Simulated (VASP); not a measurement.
# Infrared spectrum of Hg₂Br₂ from first principles

Kuzminite (Hg₂Br₂) in the tetragonal space group I4/mmm, a = 4.455 Å and c = 11.150 Å. The modes were computed with LDA in VASP, at the computed lattice constants. Each line is drawn with a width of 12 cm⁻¹, chosen for the plot; the lines are those of transverse modes, and the longitudinal ones of polar modes lie higher.

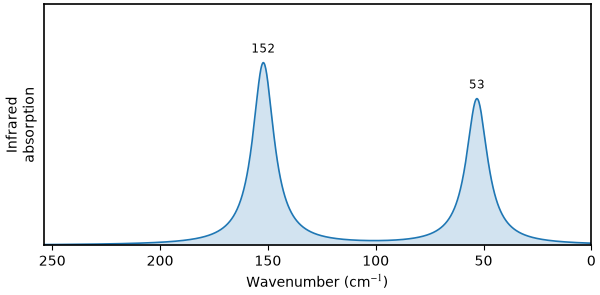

**At which wavenumber is the strongest infrared line?** 152.1 cm⁻¹.

**How many lines does the infrared spectrum show, counting those above 3 % of the strongest?** Two, although there are 9 optical modes at the zone centre.

| frequency (cm⁻¹) | modes | infrared (strongest = 100) |
| --- | --- | --- |
| 31.7 | 2 | 0 |
| 53.0 | 2 | 80 |
| 96.4 | 2 | 0 |
| 127.2 | 1 | 0 |
| 152.1 | 1 | 100 |
| 208.8 | 1 | 0 |

Cost of the run (VASP, DFPT phonons and dielectric response, LDA, HgBr, 4 atoms, k-mesh 6×6×6, cutoff 450 eV): 17 min of wall time on 4 MPI ranks of Intel Xeon Platinum 8488C (Sapphire Rapids), shared host.
